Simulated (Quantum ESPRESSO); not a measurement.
# LiCuO2: which magnetic order is lowest

Does LiCuO2 prefer parallel or opposed moments, or none?

Program: Quantum ESPRESSO 7.5. Level of theory: PBE; plane waves with GBRV 1.5 PBE potentials, no spin-orbit coupling. Results are calculated unless marked as measured.

### Step 1. Set-up

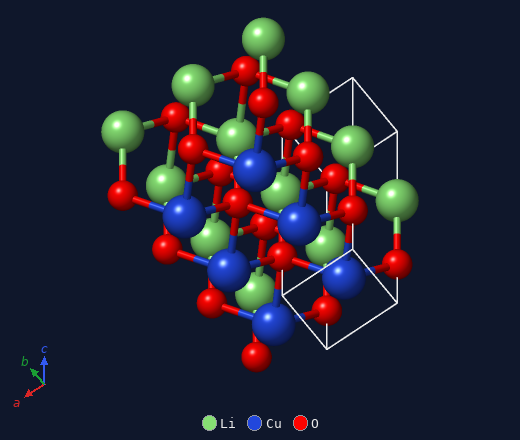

The starting structure, seen from a free direction (lithium green, copper blue, oxygen red). 2×3×1 cells are drawn. Some periodic images of atoms are drawn too.

Coordinates:

```cif
data_structure
_symmetry_space_group_name_H-M 'P3m1'
_symmetry_Int_Tables_number 156
_cell_length_a 2.9685
_cell_length_b 2.9685
_cell_length_c 5.0904
_cell_angle_alpha 90.000
_cell_angle_beta 90.000
_cell_angle_gamma 120.000
_cell_volume 38.85
loop_
_atom_site_label
_atom_site_type_symbol
_atom_site_symmetry_multiplicity
_atom_site_Wyckoff_symbol
_atom_site_fract_x
_atom_site_fract_y
_atom_site_fract_z
_atom_site_occupancy
Li1 Li 1 a 0.00000 0.00000 0.59648 1
Cu1 Cu 1 b 0.33333 0.66667 0.02746 1
O1 O 1 c 0.66667 0.33333 0.79976 1
O2 O 1 a 0.00000 0.00000 0.22531 1
```

The cell comes from Materials Project 2023-11-01, a database of computed structures, and need not be the stable phase.

### Step 2. Start 1: ferro +

The signs are those of the starting moments on the seeded atoms, the atoms that are given a moment.

pw.in reads:

```
&CONTROL
  calculation = 'scf'
  prefix = 'pwscf'
  outdir = './tmp'
  pseudo_dir = './pseudo'
  disk_io = 'nowf'
  tprnfor = .true.
  tstress = .true.
/
&SYSTEM
  ibrav = 0
  nat = 4
  ntyp = 3
  ecutwfc = 40
  ecutrho = 280
  nbnd = 26
  occupations = 'smearing'
  smearing = 'fd'
  degauss = 0.00734986
  nspin = 2
  starting_magnetization(1) = 0
  starting_magnetization(2) = 0.0526
  starting_magnetization(3) = 0
/
&ELECTRONS
  conv_thr = 8d-09
  electron_maxstep = 150
  mixing_beta = 0.3
/
ATOMIC_SPECIES
Li      6.9400 li_pbe_v1.4.uspp.F.UPF
Cu     63.5460 cu_pbe_v1.2.uspp.F.UPF
O      15.9990 o_pbe_v1.2.uspp.F.UPF
CELL_PARAMETERS bohr
   5.6095793695    0.0000000000    0.0000000000
  -2.8047896849    4.8580382385    0.0000000000
   0.0000000000    0.0000000000    9.6195563511
ATOMIC_POSITIONS crystal
Li      0.0000000000    0.0000000000    0.5964750000
Cu      0.3333333300    0.6666666700    0.0274570000
O       0.6666666700    0.3333333300    0.7997630000
O       0.0000000000    0.0000000000    0.2253050000
K_POINTS automatic
8 8 4 0 0 0
```

Run with:

```bash
$ OMP_NUM_THREADS=1 mpirun -n 2 pw.x -nk 2 -in pw.in > pw.out
```

The log of the run:

```text
Program PWSCF v.7.5 starts

     Message from routine setup:
     using ibrav=0 with symmetry is DISCOURAGED, use correct ibrav instead

     K-points division:     npool     =       2
     Subspace diagonalization in iterative solution of the eigenvalue problem:

     G-vector sticks info
     --------------------
     sticks:   dense  smooth     PW     G-vecs:    dense   smooth      PW
     Sum         595     349    109                20745     9027    1581

     Using Slab Decomposition

     bravais-lattice index     =            0
     lattice parameter (alat)  =       5.6096  a.u.
     unit-cell volume          =     262.1478 (a.u.)^3
     number of atoms/cell      =            4
     number of atomic types    =            3
     number of electrons       =        34.00
     number of Kohn-Sham states=           26
     kinetic-energy cutoff     =      40.0000  Ry
     charge density cutoff     =     280.0000  Ry
     scf convergence threshold =      8.0E-09
     mixing beta               =       0.3000
     number of iterations used =            8  plain     mixing
     Exchange-correlation= SLA  PW   PBE  PBE
                           (   1   4   3   4   0   0   0)

     celldm(1)=   5.609579  celldm(2)=   0.000000  celldm(3)=   0.000000
     celldm(4)=   0.000000  celldm(5)=   0.000000  celldm(6)=   0.000000

     crystal axes: (cart. coord. in units of alat)
               a(1) = (   1.000000   0.000000   0.000000 )
               a(2) = (  -0.500000   0.866025   0.000000 )
               a(3) = (   0.000000   0.000000   1.714845 )

     reciprocal axes: (cart. coord. in units 2 pi/alat)
               b(1) = (  1.000000  0.577350 -0.000000 )
               b(2) = (  0.000000  1.154701  0.000000 )
               b(3) = (  0.000000 -0.000000  0.583143 )

     PseudoPot. # 1 for Li read from file:
     li_pbe_v1.4.uspp.F.UPF
     Pseudo is Ultrasoft, Zval =  3.0
     Generated by new atomic code, or converted to UPF format
     Using radial grid of  751 points,  5 beta functions with:
                l(1) =   0
                l(2) =   0
                l(3) =   0
                l(4) =   1
                l(5) =   1
     Q(r) pseudized with 10 coefficients,  rinner =    1.150   1.150   1.150

     PseudoPot. # 2 for Cu read from file:
     cu_pbe_v1.2.uspp.F.UPF
     Pseudo is Ultrasoft + core correction, Zval = 19.0
     Generated by new atomic code, or converted to UPF format
     Using radial grid of  867 points,  6 beta functions with:
                l(1) =   0
                l(2) =   0
                l(3) =   1
                l(4) =   1
                l(5) =   2
                l(6) =   2
     Q(r) pseudized with  8 coefficients,  rinner =    1.150   1.150   1.150
                                                       1.150   1.150

     PseudoPot. # 3 for O  read from file:
     o_pbe_v1.2.uspp.F.UPF
     Pseudo is Ultrasoft + core correction, Zval =  6.0
     Generated by new atomic code, or converted to UPF format
     Using radial grid of  737 points,  5 beta functions with:
                l(1) =   0
                l(2) =   0
                l(3) =   1
                l(4) =   1
                l(5) =   2
     Q(r) pseudized with  8 coefficients,  rinner =    0.900   0.900   0.900
                                                       0.900   0.900

     atomic species   valence    mass     pseudopotential
     Li                3.00     6.94000     Li( 1.00)
     Cu               19.00    63.54600     Cu( 1.00)
     O                 6.00    15.99900     O ( 1.00)

     Starting magnetic structure
     atomic species   magnetization
     Li              0.000
     Cu              0.053
     O               0.000

      6 Sym. Ops. (no inversion) found

   Cartesian axes

     site n.     atom                  positions (alat units)
         1        Li     tau(   1) = (   0.0000000   0.0000000   1.0228619  )
         2        Cu     tau(   2) = (  -0.0000000   0.5773503   0.0470845  )
         3        O      tau(   3) = (   0.5000000   0.2886751   1.3714692  )
         4        O      tau(   4) = (   0.0000000   0.0000000   0.3863630  )

     number of k points=    35  Fermi-Dirac smearing, width (Ry)=  0.0073
                       cart. coord. in units 2pi/alat
        k(    1) = (   0.0000000   0.0000000   0.0000000), wk =   0.0039062
        k(    2) = (   0.0000000   0.0000000   0.1457858), wk =   0.0078125
        k(    3) = (   0.0000000   0.0000000  -0.2915716), wk =   0.0039062
        k(    4) = (   0.0000000   0.1443376   0.0000000), wk =   0.0234375
        k(    5) = (   0.0000000   0.1443376   0.1457858), wk =   0.0234375
        [... 30 further k-points ...]

     Dense  grid:    20745 G-vectors     FFT dimensions: (  30,  30,  54)

     Smooth grid:     9027 G-vectors     FFT dimensions: (  24,  24,  40)

     Check: negative core charge=   -0.000003
     Generating pointlists ...
     new r_m :   0.2626 (alat units)  1.4728 (a.u.) for type    1
     new r_m :   0.2762 (alat units)  1.5496 (a.u.) for type    2
     new r_m :   0.2626 (alat units)  1.4728 (a.u.) for type    3

     Initial potential from superposition of free atoms

     starting charge      32.5493, renormalised to      34.0000
     Starting wfcs are   26 randomized atomic wfcs

     Self-consistent Calculation

     iteration #  1     ecut=    40.00 Ry     beta= 0.30
     Davidson diagonalization with overlap
     ethr =  1.00E-02,  avg # of iterations =  4.3

     total energy              =    -479.94995633 Ry
     estimated scf accuracy    <       8.03284486 Ry

     total magnetization       =     1.58 Bohr mag/cell
     absolute magnetization    =     1.63 Bohr mag/cell

     iteration #  2     ecut=    40.00 Ry     beta= 0.30
     Davidson diagonalization with overlap
     ethr =  1.00E-02,  avg # of iterations =  2.8

     total energy              =    -482.59167510 Ry
     estimated scf accuracy    <       4.74520324 Ry

     total magnetization       =     0.22 Bohr mag/cell
     absolute magnetization    =     0.25 Bohr mag/cell

     iteration #  3     ecut=    40.00 Ry     beta= 0.30
     Davidson diagonalization with overlap
     ethr =  1.00E-02,  avg # of iterations =  1.1

     total energy              =    -482.80161849 Ry
     estimated scf accuracy    <       0.56169678 Ry

     total magnetization       =     0.66 Bohr mag/cell
     absolute magnetization    =     0.67 Bohr mag/cell

     [... further iterations left out ...]

     iteration # 13     ecut=    40.00 Ry     beta= 0.30
     Davidson diagonalization with overlap
     ethr =  4.45E-08,  avg # of iterations =  2.1

     total energy              =    -482.85194094 Ry
     estimated scf accuracy    <       0.00000441 Ry

     total magnetization       =     1.89 Bohr mag/cell
     absolute magnetization    =     1.99 Bohr mag/cell

     iteration # 14     ecut=    40.00 Ry     beta= 0.30
     Davidson diagonalization with overlap
     ethr =  1.30E-08,  avg # of iterations =  1.7

     total energy              =    -482.85194524 Ry
     estimated scf accuracy    <       0.00000158 Ry

     total magnetization       =     1.88 Bohr mag/cell
     absolute magnetization    =     1.98 Bohr mag/cell

     iteration # 15     ecut=    40.00 Ry     beta= 0.30
     Davidson diagonalization with overlap
     ethr =  4.66E-09,  avg # of iterations =  1.9

     total energy              =    -482.85194620 Ry
     estimated scf accuracy    <       0.00000013 Ry

     total magnetization       =     1.89 Bohr mag/cell
     absolute magnetization    =     1.98 Bohr mag/cell

     iteration # 16     ecut=    40.00 Ry     beta= 0.30
     Davidson diagonalization with overlap
     ethr =  3.75E-10,  avg # of iterations =  2.0

     Magnetic moment per site  (integrated on atomic sphere of radius R)
     atom   1 (R=0.263)  charge=  2.1186  magn=  0.0093
     atom   2 (R=0.276)  charge= 16.4214  magn=  0.8858
     atom   3 (R=0.263)  charge=  5.1694  magn=  0.3743
     atom   4 (R=0.263)  charge=  5.1394  magn=  0.5221

     End of self-consistent calculation

     [... lines left out ...]
     the Fermi energy is     7.3400 ev

!    total energy              =    -482.85194625 Ry
     estimated scf accuracy    <          7.7E-09 Ry
     smearing contrib. (-TS)   =      -0.00248524 Ry
     internal energy E=F+TS    =    -482.84946100 Ry

     The total energy is F=E-TS. E is the sum of the following terms:
     one-electron contribution =    -433.00106934 Ry
     hartree contribution      =     230.16187787 Ry
     xc contribution           =     -56.73577284 Ry
     ewald contribution        =    -223.27449669 Ry

     total magnetization       =     1.89 Bohr mag/cell
     absolute magnetization    =     1.98 Bohr mag/cell

     convergence has been achieved in  16 iterations

     Forces acting on atoms (cartesian axes, Ry/au):

     atom    1 type  1   force =     0.00000000   -0.00000000    0.00022040
     atom    2 type  2   force =     0.00000000   -0.00000000    0.00203678
     atom    3 type  3   force =     0.00000000    0.00000000   -0.00374384
     atom    4 type  3   force =     0.00000000    0.00000000    0.00148667

     Total force =     0.004519     Total SCF correction =     0.000445

     Computing stress (Cartesian axis) and pressure

          total   stress  (Ry/bohr**3)                   (kbar)     P=        5.72
   0.00006287   0.00000000   0.00000000            9.25        0.00        0.00
   0.00000000   0.00006287  -0.00000000            0.00        9.25       -0.00
   0.00000000   0.00000000  -0.00000904            0.00        0.00       -1.33

=------------------------------------------------------------------------------=
   JOB DONE.
=------------------------------------------------------------------------------=
```

It took 22 s on 2 MPI ranks of Arm Neoverse V2, shared host; peak memory 0.22 GiB.

Spin moment in the atom's sphere by atom:

```tsv
atom	spin moment in the atom's sphere (μB)
Li1	0.009
Cu2	0.886
O3	0.374
O4	0.522
```

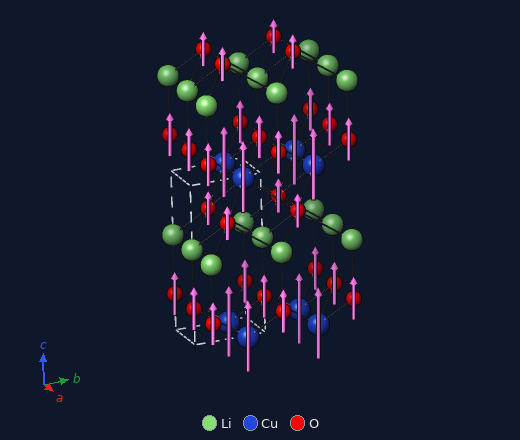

Spin moment in the atom's sphere as arrows, the longest 0.886 μB. Up and down stand for the sign. Arrows give size and sign along the axis of quantisation, drawn up and down the page. Each arrow also spans its atom, so small moments look longer than they are. 2×2×2 cells are drawn. Some periodic images of atoms are drawn too.

Numbers from this step:

```yaml
smearing_term_ts: 0.03381 eV
pressure: 0.5722 GPa
magnetization: 1.888 μB
absolute_magnetization: 1.981 μB
final_state: ferromagnetic
```

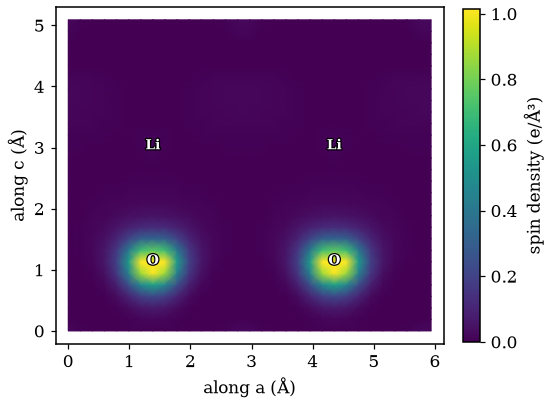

Spin density in the ac plane at fractional y = 0.000, with atoms of Li and O within 0.2 Å of it. The map starts off the cell's origin, so that atoms lie inside it.

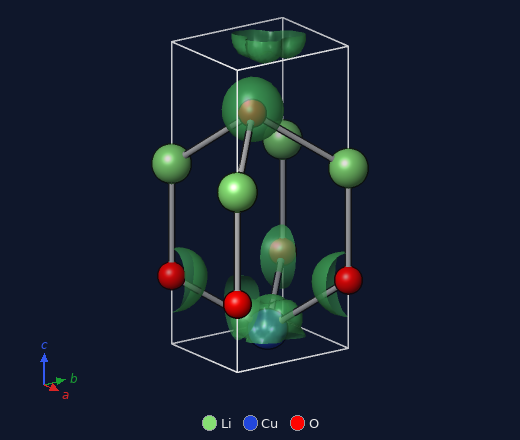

Surface of spin density = 0.19 e/Å³, which holds about 70 % of the integral of its size.

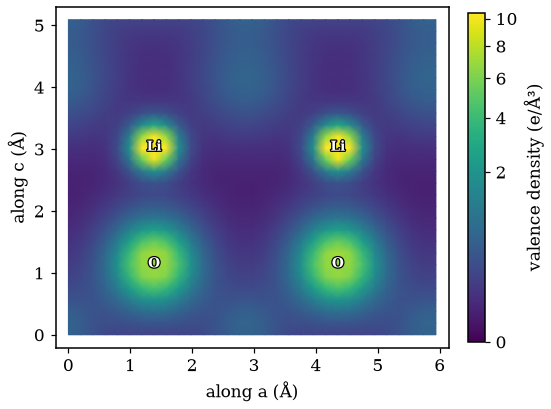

Valence density in the ac plane at fractional y = 0.000, with atoms of Li and O within 0.2 Å of it. It is the smooth field of the valence electrons, not physical close to the nuclei. The map starts off the cell's origin, so that atoms lie inside it. The colour scale is stretched toward low values.

(Continued in part 2 of 3.)

[Logs and program files are shortened in this print: banners, set-up blocks, solver, clock and traceback lines can be left out without a mark of their own.]

[Logs are printed without paths, hosts, clocks, repeated set-up lines and the standing remarks that a program may print on its own settings, such as how far it seeks lower states.]

[Hosts, paths, dates, database ids (printed as entryN), source tags and the programs' standing remarks are cut or masked in the printed files.]

[Where a cell is said to come from a database of computed structures, the database is the Materials Project.]
